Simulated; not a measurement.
# Optical spectrum of CaMgBr4 (model structure), level by level, part 2 of 2

Settings are changed, step by step, from a base run on CaMgBr4 (model structure). The structure is a model built here, which may or may not match a known phase. It was built so: 1 of the 2 Ca atoms of the cell replaced by Mg in the P4_2/mnm structure of CaBr2.

DFT, PBE, plane-wave PAW, default files, scalar-relativistic, independent-particle optical response without local fields.

So far, electronic dielectric constant ε∞, mean over x, y and z (by symmetry where fewer were run): step 3 (spectrum, PBE, no local fields) 3.66; step 4 (static response on the run's mesh, 3×3×4, PBE, local fields) 3.33.

### Step 7. Line shape, Fermi-Dirac derivative

Only the lines' width or shape changes, not the transitions.

Contents of input.yaml:

```yaml
crystal:
  lattice:
    - [6.6767943564, 0.0110816164, 0.0]
    - [0.0110816164, 6.6767943564, 0.0]
    - [0.0, 0.0, 4.1568835396]
  atoms:
    - { symbol: Br, position: [0.209887289, 0.790112711, 0.5] }
    - { symbol: Br, position: [0.3133759295, 0.3133759295, 0.0] }
    - { symbol: Br, position: [0.6866240705, 0.6866240705, 0.0] }
    - { symbol: Br, position: [0.790112711, 0.209887289, 0.5] }
    - { symbol: Ca, position: [0.0, 0.0, 0.0] }
    - { symbol: Mg, position: [0.5, 0.5, 0.5] }
kpoints:
  mp_grid: { grid: [4, 4, 6] }
scf:
  occupations: { method: fixed }
hamiltonian:
  xc: pbe
  pseudopotentials: { kind: paw }
output:
  optics:
    e_range: [0, 25]
    de: 0.05
    sigma: 0.1
    scheme: fermi_dirac
    nscf_kmesh: { grid: [4, 4, 6] }
    bands: auto
```

Launch:

```
$ dft run input.yaml --threads 2 --pin off --max-ram 5120MiB --backend cpu --events-out ev --progress --plain --runs-dir out
```

Numbers of over 12 decimals in the logs are rounded to 6 here.

The program printed:

```text
[...]
Crystal: 6 atoms, lattice volume = 185.312 Å³
Basis set: ecut = 420 eV, 3589 PW (Γ)
Bands: 30, of which v1, the nominal top of the filled ones, is band 24 counted from 1 (23 counted from 0)
[...]
k-points: 28 of 96
[...]
SCF 1 converged in 9 iterations: F = -14883.771591 eV  dr2 = 2.58e-12
[...]
SCF converged after 9 iterations
Free energy (F): -14883.771591 eV
[...]
Fermi energy:    2.326761 eV
[...]
(head of the table of spectra)
# eps_inf(xx yy zz) = 3.628708 3.628708 3.720029
# eps_inf_bands = all
# eps_inf_summed_bands(xx yy zz) = 3.620818 3.620818 3.712264
# eps_inf_completed(xx yy zz) = 3.628708 3.628708 3.720029
# k_sum = mesh_cells
# eps2_relative_error = 0.0016
# eps_inf_relative_error = 0.0037
# f_sum_n_eff(xx yy zz) = 37.740567 37.740567 37.771505 of n_electrons = 48.000000
# f_sum_n_eff_momentum_only(xx yy zz) = 36.714673 36.714673 36.659936
# n_bands = 121
# n_bands_set_by = photon_energy
# valid_up_to_ev = 32.748557
# evaluated_top_ev = 113.000000
# all_electron_strengths = true
# band_completion = completed
# lanczos_steps = 6
# wanted_up_to_ev = 27.900000
# change_inside_cells = 0.0002 (estimated)
```

Wall time 3 min (2 threads of Arm Neoverse N1, shared host); peak memory 1.6 GiB; 6 min of CPU time.

Numbers from this step:

```
electronic dielectric constant ε∞, mean over x, y and z (by symmetry where fewer were run)                                                          : 3.659
absorption onset, first axis (α over 10⁴ cm⁻¹, or the direct gap if that lies higher)                                                               : 3.652 eV
main peak of Im epsilon, first axis                                                                                                                 : 6.778 eV
centre of weight of the strongest loss peak in the window                                                                                           : 18.14 eV
photocurrent from vertical transitions in a film 500 nm thick on a perfect mirror (two passes), AM1.5G, no front reflection, all carriers collected : 0.3205 mA/cm²
least direct gap on the mesh                                                                                                                        : 3.361 eV
spectra valid up to                                                                                                                                 : 32.75 eV
electrons in the f-sum                                                                                                                              : 37.74
```

The Im ε, E ∥ x or y has structure finer than the step of the table below, so its rows give means over 1 eV, whole bins alone (the curve runs from 0 to 25 eV). Peaks (eV: height): base run 5.8: 4.77, 6.8: 6.06, 9.6: 4.14; line shape, Fermi-Dirac derivative 6.8: 5.61, 9.6: 4.01.

The runs together, line E ∥ x or y. Table of Im ε, E ∥ x or y by photon energy; means over each step:

| photon energy (eV) | base run | line shape, Fermi-Dirac derivative |
| --- | --- | --- |
| 2 | 0 | 0 |
| 3 | 4.0e-4 | 0.00423 |
| 4 | 0.364 | 0.367 |
| 5 | 1.43 | 1.52 |
| 6 | 4.19 | 4.15 |
| 7 | 5.20 | 5.14 |
| 8 | 4.23 | 4.22 |
| 9 | 3.42 | 3.45 |
| 10 | 3.73 | 3.71 |
| 11 | 2.97 | 2.98 |
| 12 | 2.25 | 2.23 |
| 13 | 1.57 | 1.58 |
| 14 | 1.11 | 1.11 |
| 15 | 0.917 | 0.917 |
| 16 | 0.767 | 0.766 |
| 17 | 0.622 | 0.624 |
| 18 | 0.527 | 0.527 |
| 19 | 0.451 | 0.450 |
| 20 | 0.339 | 0.341 |
| 21 | 0.289 | 0.287 |
| 22 | 0.204 | 0.205 |
| 23 | 0.172 | 0.172 |
| 24 | 0.145 | 0.147 |

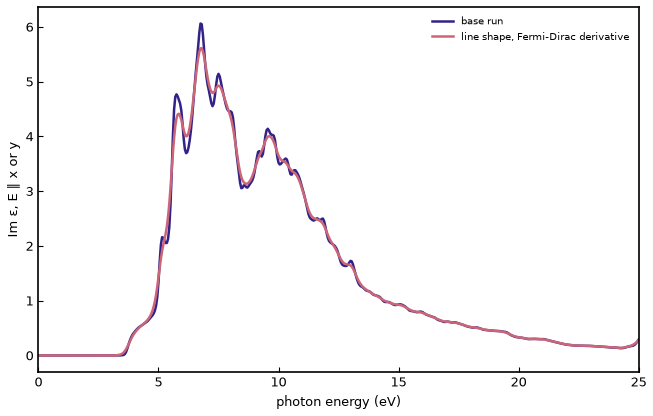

Im ε, E ∥ x or y against photon energy.

ε∞ stays at 3.66, the least direct gap stays at 3.36 eV, the onset goes from 3.69 to 3.65 eV and the main peak hardly moves (6.772 to 6.778 eV), at about the same cost.

### Step 8. Spin-orbit coupling

Spin-orbit coupling splits p, d and f bands, most on heavy atoms, and doubles the states to solve for.

This step: DFT, PBE, plane-wave PAW, default files, with spin-orbit coupling, independent-particle optical response without local fields.

input.yaml: that of step 7 with these lines changed.

```diff
@@ -18,10 +18,12 @@
   xc: pbe
-  pseudopotentials: { kind: paw }
+  pseudopotentials: { kind: paw_fr }
+magnetization:
+  noncollinear: true
+  spin_orbit: true
 output:
   optics:
-    e_range: [0, 25]
+    e_range: [0, 15]
     de: 0.05
     sigma: 0.1
-    scheme: fermi_dirac
     nscf_kmesh: { grid: [4, 4, 6] }
-    bands: auto
+    bands: { spectra_wanted_up_to: 15 }
```

The program printed:

```text
[...]
Crystal: 6 atoms, lattice volume = 185.312 Å³
Basis set: ecut = 420 eV, 3589 PW (Γ)
Bands: 60, of which v1, the nominal top of the filled ones, is band 48 counted from 1 (47 counted from 0)
[...]
k-points: 28 of 96
[...]
SCF 1 converged in 13 iterations: F = -14885.282497 eV  dr2 = 9.66e-13
[...]
SCF converged after 13 iterations
Magnetization: |M| = 0.0000 μB,  M = (+0.0000, +0.0000, +0.0000) μB
[...]
Free energy (F): -14885.282497 eV
[...]
Fermi energy:    2.348604 eV
[...]
(head of the table of spectra)
# eps_inf(xx yy zz) = 3.633046 3.633046 3.725026
# eps_inf_bands = all
# eps_inf_summed_bands(xx yy zz) = 3.612065 3.612065 3.704299
# eps_inf_completed(xx yy zz) = 3.633046 3.633046 3.725026
# k_sum = mesh_cells
# eps2_relative_error = 0.0015
# eps_inf_relative_error = 0.0040
# f_sum_n_eff(xx yy zz) = 35.609901 35.609901 35.667547 of n_electrons = 48.000000
# f_sum_n_eff_momentum_only(xx yy zz) = 34.768108 34.768108 34.727329
# n_bands = 160
# n_bands_set_by = photon_energy
# valid_up_to_ev = 22.787158
# evaluated_top_ev = 100.700000
# all_electron_strengths = true
# band_completion = completed
# lanczos_steps = 7
# wanted_up_to_ev = 15.000000
# change_inside_cells = 0.0012 (estimated)
```

Run time: 33 min. Hardware: 2 threads; peak memory 3.5 GiB; 59 min of CPU time.

Read-outs, printed or worked out from the files:

```
electronic dielectric constant ε∞, mean over x, y and z (by symmetry where fewer were run)                                                          : 3.664
absorption onset, first axis (α over 10⁴ cm⁻¹, or the direct gap if that lies higher)                                                               : 3.586 eV
main peak of Im epsilon, first axis                                                                                                                 : 6.757 eV
photocurrent from vertical transitions in a film 500 nm thick on a perfect mirror (two passes), AM1.5G, no front reflection, all carriers collected : 0.3587 mA/cm²
least direct gap on the mesh                                                                                                                        : 3.340 eV
bands summed                                                                                                                                        : 160
spectra valid up to                                                                                                                                 : 22.79 eV
program's estimate of the k-sum error in Im epsilon                                                                                                 : 0.15 %
electrons in the f-sum                                                                                                                              : 35.61
```

The runs together, line E ∥ x or y. Table of Im ε, E ∥ x or y by photon energy; read off at these points:

| photon energy (eV) | base run | spin-orbit coupling |
| --- | --- | --- |
| 3.0 | 0 | 0 |
| 4.0 | 0.429 | 0.407 |
| 5.0 | 1.34 | 1.64 |
| 5.8 | 4.73 | 4.54 |
| 6.0 | 4.24 | 3.73 |
| 6.8 | 6.05 | 5.68 |
| 7.0 | 5.08 | 4.98 |
| 7.5 | 5.14 | 4.86 |
| 8.0 | 4.46 | 4.46 |
| 9.0 | 3.35 | 3.46 |
| 9.6 | 4.11 | 3.94 |
| 10.0 | 3.52 | 3.51 |
| 11.0 | 3.04 | 2.96 |
| 12.0 | 2.25 | 2.19 |
| 13.0 | 1.73 | 1.68 |
| 14.0 | 1.10 | 1.12 |
| 15.0 | 0.932 | 0.935 |
| 16.0 | 0.790 | - |
| 17.0 | 0.617 | - |
| 18.0 | 0.516 | - |
| 19.0 | 0.449 | - |
| 20.0 | 0.330 | - |
| 21.0 | 0.300 | - |
| 22.0 | 0.198 | - |
| 23.0 | 0.174 | - |
| 24.0 | 0.145 | - |
| 25.0 | 0.289 | - |

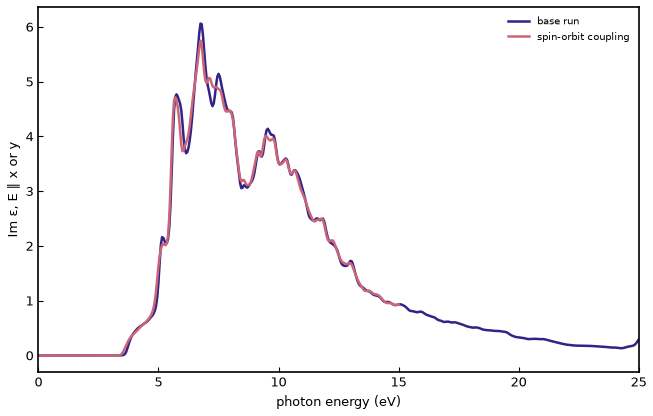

Im ε, E ∥ x or y against photon energy.

ε∞ stays at 3.66, the least direct gap goes from 3.36 to 3.34 eV, the onset goes from 3.69 to 3.59 eV and the main peak goes from 6.77 to 6.76 eV, at 11 times the base run's time.

### Step 9. Cost and result

Missteps, static runs and runs along another axis are left out of this table.

Times are for 2 threads of Arm Neoverse N1, shared host. The runs compared:

| no. | run | electronic dielectric constant ε∞, mean over x, y and z (by symmetry where fewer were run) | absorption onset, first axis (α over 10⁴ cm⁻¹, or the direct gap if that lies higher) (eV) | least direct gap on the mesh (eV) | main peak of Im epsilon, first axis (eV) | time | memory (GiB) |
| --- | --- | --- | --- | --- | --- | --- | --- |
| 1 | spectrum | 3.658 | 3.694 | 3.361 | 6.772 | 2.9 min | 1.6 |
| 2 | functional r2SCAN | 3.319 | 4.433 | 4.083 | 7.521 | 5.2 min | 2.1 |
| 3 | line shape, Fermi-Dirac derivative | 3.659 | 3.652 | 3.361 | 6.778 | 3 min | 1.6 |
| 4 | spin-orbit coupling | 3.664 | 3.586 | 3.340 | 6.757 | 33 min | 3.5 |

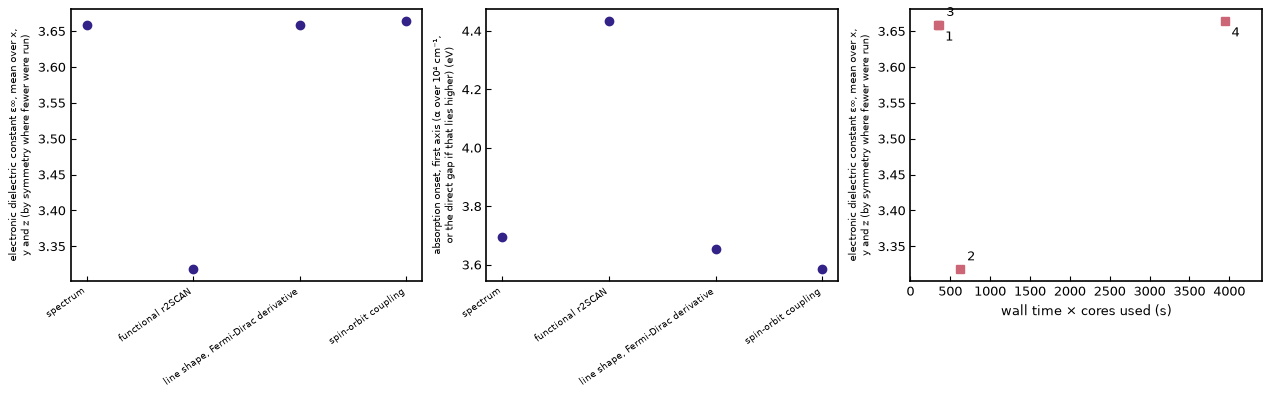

The series as plots; the last panel sets the first result against cost, with the runs numbered as in the table.

### Step 10. Results

```
electronic dielectric constant ε∞, mean over x, y and z (by symmetry where fewer were run) (independent particles)                                  : 3.66
absorption onset, first axis (α over 10⁴ cm⁻¹, or the direct gap if that lies higher)                                                               : 3.69 eV
main peak of Im epsilon, first axis                                                                                                                 : 6.77 eV
centre of weight of the strongest loss peak in the window, first axis                                                                               : 18.2 eV
photocurrent from vertical transitions in a film 500 nm thick on a perfect mirror (two passes), AM1.5G, no front reflection, all carriers collected : 0.223 mA/cm²
electronic dielectric constant ε∞, mean over x, y and z (by symmetry where fewer were run) (static response on the run's mesh, 3×3×4)               : 3.33
```

**Reading.** ε∞, missteps apart, moves most in “functional r2SCAN” (-9 %). It changes by under 1 % in “spin-orbit coupling” and “line shape, Fermi-Dirac derivative”. The absorption coefficient passes 10⁴ cm⁻¹ at 3.69 eV, in the ultraviolet, so the visible is passed. With local fields and the functional's kernel the static response is 3.33 against 3.66 for independent particles (-9 %). Across the runs of step 9 the electronic dielectric constant ε∞, mean over x, y and z (by symmetry where fewer were run) runs from 3.32 (functional r2SCAN) to 3.66 (spin-orbit coupling), while the wall time spans a factor of 11. In the base spectrum excitons and phonon-assisted transitions are missing, and so are local fields; PBE gaps are as a rule too small, which pulls the onset down and ε∞ up. In the base run ε includes the program's bounded estimate of what the bands above those summed add.

[Logs are printed without paths, hosts, clocks, repeated set-up lines and the standing remarks that a program may print on its own settings, such as how far it seeks lower states.]

[Hosts, paths, dates, database ids (printed as entryN), source tags and the programs' standing remarks are cut or masked in the printed files.]
